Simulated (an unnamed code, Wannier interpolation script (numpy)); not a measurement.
# PtAu: Hall response under strain, part 2 of 2

How sensitive is the Hall response of PtAu to the lattice?

unnamed code; LDA, plane waves, spinors with spin–orbit coupling; Wannier interpolation.

So far. Step 7 (Berry-phase sums): The model follows the run's bands within 1.5 eV of the Fermi energy to 3.3 meV r.m.s. and 19 meV at worst, inside the 50 and 400 meV that were set as limits. Step 7 (Berry-phase sums): On the meshes from coarse to fine the spin Hall component z:xy at 100 K reads 1435, 1391 and 1392 (hbar/e) S/cm. The last step changes it by under 1 %, so at the Fermi energy the sum has settled for this model.

### 8. Self-consistent run, the unnamed code

Level of this step: LDA plane-wave DFT on spinors with spin-orbit coupling, PAW potentials (unnamed code).

The cell is changed (axial strain -0.040, counted from the unstrained cell), and the chain is run anew.

The cell differs from the one that the last finished run ended in (a 4.922 → 4.856 Å, b 4.922 → 4.856 Å, c 4.922 → 4.856 Å, α 32.6 → 34.5°, β 32.6 → 34.5°, γ 32.6 → 34.5°).

Contents of input.yaml:

```yaml
crystal:
  lattice:
    - [1.43871577, 0.83064294, 4.5632695]
    - [-1.43871577, 0.83064294, 4.5632695]
    - [0.0, -1.66128588, 4.5632695]
  atoms:
    - { symbol: Pt, position: [0.5, 0.5, 0.5] }
    - { symbol: Au, position: [0.0, 0.0, 0.0] }
kpoints:
  mp_grid: { grid: [9, 9, 9] }
  band_path:
    path:
      - [0.0, 0.0, 0.0]
      - [0.5, 0.5, 0.5]
      - [0.8112438648, 0.1887561352, 0.5]
      - [0.4999999995, -0.1887561344, 0.1887561348]
      - [0.4999999999, 5.0e-10, -4.0e-10]
      - [0.0, 0.0, 0.0]
    npoints: 15
scf:
  occupations: { method: fermi_dirac, width: 0.05 }
  n_extra_bands: 17
  max_iter: 120
hamiltonian:
  xc: lda
magnetization:
  noncollinear: true
  spin_orbit: true
output:
  write_bands: true
  eigenvalues: true
checkpoint:
  write: ck
```

On the command line:

```console
> dft run input.yaml --threads 4 --pin off --max-ram 9216MiB --backend cpu --events-out ev --progress --plain --runs-dir out
```

Numbers of over 12 decimals in the logs are rounded to 6 here.

Output:

```text
[...]
Crystal: 2 atoms, lattice volume = 32.720 Å³
Basis set: ecut = 420 eV, 651 PW (Γ), FFT grids on a1−a3, a2−a3, a3
Bands: 54, of which v1, the nominal top of the filled ones, is band 37 counted from 1 (36 counted from 0)
Symmetry: 12 space group operations + 12 with time reversal
[...]
k-points: 85 of 729
[...]
k-point 0: bands = [... 33 lower, 19.1245, 20.1556, 20.1556, 20.4380, 20.4380, 20.8096, 20.8096, 25.7919, ... 13 higher]
  k-point 1: bands = [... 33 lower, 18.9829, 19.1910, 19.1910, 20.3635, 20.3635, 22.4180, 22.4180, 25.8312, ... 13 higher]
  k-point 2: bands = [... 33 lower, 18.6738, 19.5242, 19.5242, 20.0918, 20.0918, 23.8908, 23.8908, 26.6795, ... 13 higher]
  k-point 84: bands = [... 33 lower, 18.5528, 18.6101, 18.6101, 19.7487, 19.7487, 20.2332, 20.2332, 33.2884, ... 13 higher]
[key lines of the parts left out:]
SCF converged after 9 iterations
Magnetization: |M| = 0.0000 μB,  M = (+0.0000, +0.0000, +0.0000) μB
Free energy (F): -25179.173667 eV
Fermi energy:    20.863581 eV
```

Run time: 6.5 s. Hardware: 4 threads of Intel Xeon Platinum 8488C (Sapphire Rapids), shared host; peak memory 0.66 GiB.

Numbers from this step:

```
Fermi energy : 20.86 eV
```

The run, held to time reversal, converged; its Fermi energy lies at 20.86 eV on this program's zero.

### 9. The Wannier set

The Wannier step is made anew for this run.

Trial orbitals: Pt 6s, Pt 6p, Pt 5d, Au 6s, Au 6p and Au 5d (36 spinor functions). The windows are counted from the Fermi energy of the run before: outer to 38.6 eV above it, frozen to 3.0 eV.

input.yaml, the sections that differ from step 8:

```yaml
kpoints:
  mp_grid: { grid: [9, 9, 9] }
checkpoint:
  read: ck
output:
  wannier:
    kmesh: [6, 6, 6]
    projections:
      - { species: Pt, l: s, shell: 6 }
      - { species: Pt, l: p, shell: 6 }
      - { species: Pt, l: d, shell: 5 }
      - { species: Au, l: s, shell: 6 }
      - { species: Au, l: p, shell: 6 }
      - { species: Au, l: d, shell: 5 }
    seedname: w
    disentanglement:
      window: [10.97, 59.47]
      frozen_window: [10.97, 23.86]
      conv_tol: 1.0e-07
      mix: 0.5
    minimise: true
    conv_tol: 1.0e-05
    max_iter: 1500
    write_tb: true
# crystal, scf, hamiltonian, magnetization: as in step 8
```

Output:

```text
[...]
Crystal: 2 atoms, lattice volume = 32.720 Å³
Basis set: ecut = 420 eV, 651 PW (Γ), FFT grids on a1−a3, a2−a3, a3
Bands: 54, of which v1, the nominal top of the filled ones, is band 37 counted from 1 (36 counted from 0)
Symmetry: 12 space group operations + 12 with time reversal
[...]
k-points: 85 of 729
[...]
k-point 1: bands = [... 33 lower, 18.9828, 19.1910, 19.1910, 20.3635, 20.3635, 22.4180, 22.4180, 25.8312, ... 13 higher]
  k-point 2: bands = [... 33 lower, 18.6738, 19.5242, 19.5242, 20.0918, 20.0918, 23.8908, 23.8908, 26.6795, ... 13 higher]
  k-point 84: bands = [... 33 lower, 18.5528, 18.6101, 18.6101, 19.7487, 19.7487, 20.2332, 20.2332, 33.2884, ... 13 higher]
[...]
[key lines of the parts left out:]
SCF converged after 3 iterations
Magnetization: |M| = 0.0000 μB,  M = (+0.0000, +0.0000, +0.0000) μB
Free energy (F): -25179.173667 eV
Fermi energy:    20.863577 eV
```

Wall time 45 s (4 threads); peak memory 1.5 GiB.

Read from the output:

| Property | Result |
| --- | --- |
| gauge-invariant spread | 29.15 Å² |
| total spread | 36.54 Å² |
| line searches of the spread | 53 |
| subspace iterations | 301 |
| mean miss of frozen states between mesh points | 0.002991 eV |

### 10. Interpolation on dense meshes

The script again builds its own model from the overlaps and sums it.

Contents of berry.in:

```
seed = w
model = projections
fermi_energy = 20.86358
temperature = 100
threads = 4
electrons = 21
meshes = 18 18 18  36 36 36  54 54 54
reduce_mesh = true
outer_window = 10.97 58.90
frozen_window = 10.97 23.86
subspace_iterations = 15
spread_steps = 150
start = atomic
broadening = 0.1
bands_file = bands.tsv
path = 0 0 0  0.5 0.5 0.5  0.81124386 0.18875614 0.5  0.5 -0.18875613 0.18875613  0.5 5e-10 -4e-10  0 0 0
check_window = 1.5
```

On the command line:

```console
> python berry.py berry.in
```

Output:

```text
Wannier interpolation of Berry-phase quantities

 bands 86, functions 36, k-points 216 (6 6 6), neighbours 8
 states in the outer window: 64 to 68; frozen: 20 to 24
 subspace: Omega_I = 29.4605 A^2 after 15 iterations; least singular value of the projections 8.19e-02; spread descent 68 steps; share on the trial orbitals 0.9913
 total spread 47.7789 A^2
   n      centre (A)                     spread (A^2)
   1    0.0000    0.0000    6.8449     1.5852
   2    0.0000    0.0000    6.8449     1.5852
   3    0.0000    0.0000    6.8449     2.2213
   4    0.0000    0.0000    6.8449     2.2213
   5    0.0000    0.0000    6.8449     2.1341
   6    0.0000    0.0000    6.8449     2.1341
[...]
sums are averaged over 24 operations of the point group (12 with time reversal)
 Fermi level of the model for 21 electrons at 100 K: 20.8431 eV (-20 meV from the typed one)

 bands on the path within 1.5 eV of the Fermi level: miss against the run's own, r.m.s. 3.4 meV, largest 25 meV (660 levels)
 model ready after 41 s

 anomalous Hall conductivity at the Fermi level (S/cm)
   mesh            T = 0: yz          zx          xy    |  T: yz          zx          xy       seconds   points summed
   18   18   18          0.0         0.0         0.0  |         0.0         0.0         0.0       4.6      5832
   36   36   36          0.0         0.0         0.0  |         0.0         0.0         0.0       5.4      6912
   54   54   54          0.0         0.0         0.0  |         0.0         0.0         0.0      13.7     18360
 mesh 18 18 18: spin Hall z:xy x:yz y:zx    1808.6    1472.6    1349.9; orbital     348.1   -1578.0    -907.2; Nernst   0.000   0.000   0.000
 mesh 36 36 36: spin Hall z:xy x:yz y:zx    1735.5    1475.6    1354.3; orbital     200.4   -1555.7    -953.3; Nernst   0.000   0.000   0.000
 mesh 54 54 54: spin Hall z:xy x:yz y:zx    1766.6    1492.7    1369.9; orbital     250.0   -1547.5    -920.5; Nernst   0.000   0.000   0.000
 largest part removed by the averaging on the shifted mesh 18 18 18 (noise of model and mesh): ahc 0, shc 12, ohc 36

 at the Fermi level, T = 100 K: states below 20.986, density of states 1.211 /eV a cell
[...]
plasma energies xx yy zz (eV):    5.531    5.531    4.599
[...]
spin Hall conductivity ((hbar/e) S/cm); rows current, columns field
   x       -35.0        0.0        0.0
             0.0       35.0     1492.7
             0.0    -1369.9        0.0
   y         0.0       35.0    -1492.7
            35.0        0.0        0.0
          1369.9        0.0        0.0
   z         0.0     1766.6        0.0
         -1766.6        0.0        0.0
             0.0        0.0        0.0
 orbital (atom-centred) Hall conductivity ((hbar/e) S/cm); rows current, columns field
   x       151.9        0.0        0.0
             0.0     -151.9    -1547.5
             0.0      920.5        0.0
   y         0.0     -151.9     1547.5
          -151.9        0.0        0.0
          -920.5        0.0        0.0
   z         0.0      250.0        0.0
          -250.0        0.0        0.0
             0.0        0.0        0.0
[...]
done after 65 s
```

It took 65 s on 4 threads; peak memory 0.98 GiB; 2.4 min of CPU time.

Counting electrons on the dense mesh moves the Fermi energy by -20 meV from the typed one; the mesh and smearing of the self-consistent run and the miss of the model all enter. All sums of the script use the moved value.

The model follows the run's bands within 1.5 eV of the Fermi energy to 3.4 meV r.m.s. and 25 meV at worst, inside the 50 and 400 meV that were set as limits.

On the meshes from coarse to fine the spin Hall component z:xy at 100 K reads 1809, 1736 and 1767 (hbar/e) S/cm. The last step changes it by about 2 %, so at the Fermi energy the sum has settled for this model.

### 11. Trends

| run | spin Hall conductivity ((hbar/e) S/cm) | miss along the path near the Fermi energy, r.m.s. (eV) | core-minutes |
| --- | --- | --- | --- |
| unstrained | 1424 | 0.00343 | 7.9 |
| volume strain -0.060 | 1392 | 0.00331 | 7.2 |
| axial strain -0.040 | 1767 | 0.00341 | 7.8 |

The runs together, line z:xy. The spin Hall conductivity, z:xy by shift of the Fermi energy, zero at the neutral filling; values in (hbar/e) S/cm:

| shift of the Fermi energy (eV) | unstrained | volume strain -0.060 | axial strain -0.040 |
| --- | --- | --- | --- |
| -1.4 | 861 | 854 | 902 |
| -1.2 | 653 | 456 | 777 |
| -1.0 | -1.2 | 86.2 | 210 |
| -0.8 | 660 | 714 | 635 |
| -0.6 | 1251 | 1255 | 1257 |
| -0.4 | 1492 | 1476 | 1591 |
| -0.2 | 1477 | 1444 | 1691 |
| 0.0 | 1424 | 1392 | 1767 |
| 0.2 | 1526 | 1475 | 1760 |
| 0.4 | 1448 | 1570 | 1362 |
| 0.6 | 1134 | 1272 | 968 |
| 0.8 | 837 | 932 | 782 |
| 1.0 | 646 | 725 | 641 |
| 1.2 | 573 | 629 | 558 |
| 1.4 | 472 | 506 | 501 |

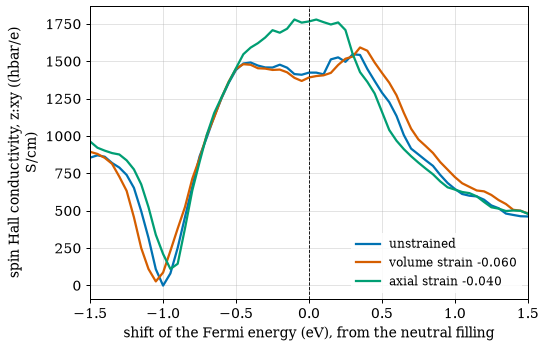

Spin Hall conductivity, z:xy, plotted against shift of the Fermi energy.

The three components z:xy, x:yz and y:zx, in (ħ/e) S/cm:

| run | z:xy | x:yz | y:zx |
| --- | --- | --- | --- |
| unstrained | 1424 | 1574 | 1405 |
| volume strain -0.060 | 1392 | 1662 | 1458 |
| axial strain -0.040 | 1767 | 1493 | 1370 |

### 12. What came out

```
spin Hall conductivity z:xy, unstrained           : 1424 (hbar/e) S/cm
spin Hall conductivity z:xy, volume strain -0.060 : 1392 (hbar/e) S/cm
spin Hall conductivity z:xy, axial strain -0.040  : 1767 (hbar/e) S/cm
```

What this shows: The component that moves most, z:xy, spans 1392 to 1767 (ħ/e) S/cm over the 3 runs whose values stand. Atoms moved with the cell and were not relaxed. Some of the Wannier steps also ran the program's own minimisation, which adds to their cost and isn't used in the sums. Axial strain changes the main axis by the stated share at fixed volume. Only the intrinsic part is computed; wherever there are carriers, scattering adds side-jump and skew parts of either sign. The cell comes from a database of computed structures and need not be a phase that has been made.

[Logs and program files are shortened in this print: banners, set-up blocks, solver, clock and traceback lines can be left out without a mark of their own.]

[Logs are printed without paths, hosts, clocks, repeated set-up lines and the standing remarks that a program may print on its own settings, such as how far it seeks lower states.]

[Hosts, paths, dates, database ids (printed as entryN), source tags and the programs' standing remarks are cut or masked in the printed files.]

[Where a cell is said to come from a database of computed structures, the database is the Materials Project.]

[Lattice constants of own cells that a recipe calls measured were typed without a cited source.]
